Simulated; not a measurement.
# Zone-centre vibrations of SiO₂

Quartz (SiO₂, space group P3₁21, No. 152), with a = 4.920 Å and c = 5.416 Å. The modes were computed with r²SCAN by linear response (a plane-wave cutoff of 500 eV and 6 × 6 × 4 k-points), at the computed lattice constants. Each line is drawn with a width of 6 cm⁻¹, chosen for the plot; the lines are those of transverse modes, and the longitudinal ones of polar modes lie higher.

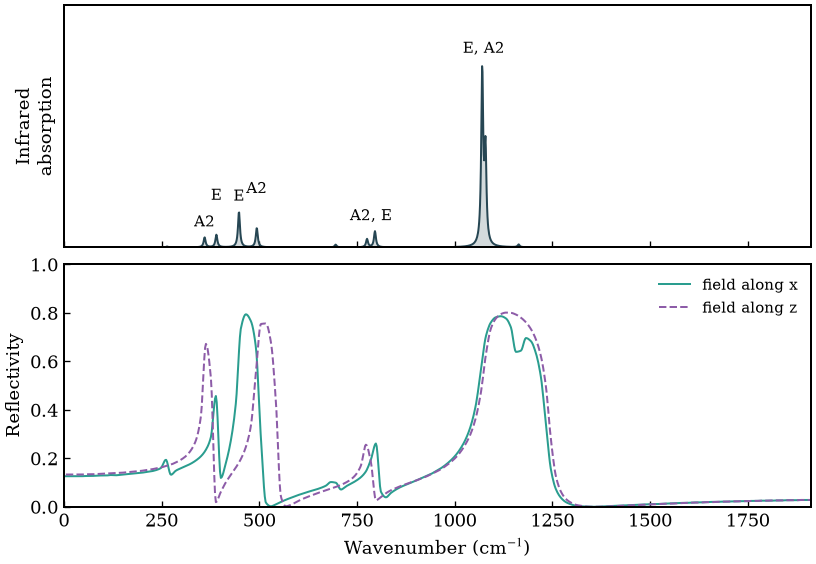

**At which wavenumber is the strongest infrared line?** 1070.5 cm⁻¹.

**How many lines does the infrared spectrum show, counting those above 3 % of the strongest?** Eight, although there are 24 optical modes at the zone centre.

```
frequency (cm⁻¹)  modes  symmetry  infrared (strongest = 100)
           130.2      2         E                           0
           212.5      1        A1                           0
           264.0      2         E                         0.5
           352.9      1        A1                           0
           360.1      1        A2                         5.7
           390.2      2         E                         7.2
           448.0      2         E                          21
           463.6      1        A1                           0
           493.6      1        A2                          11
           695.4      2         E                         1.6
           775.7      1        A2                         4.7
           796.0      2         E                         9.3
          1070.5      2         E                         100
          1078.8      1        A2                          53
          1086.8      1        A1                           0
          1163.7      2         E                         1.6
```

The reflectivity treats each mode as an oscillator whose damping is assumed to be 2 % of its frequency.

Run time: 4.4 min on 4 threads of Intel Xeon at 2.70GHz, shared host (DFPT phonons, r2SCAN, SiO2, 9 atoms, k-mesh 6×6×4, cutoff 500 eV).
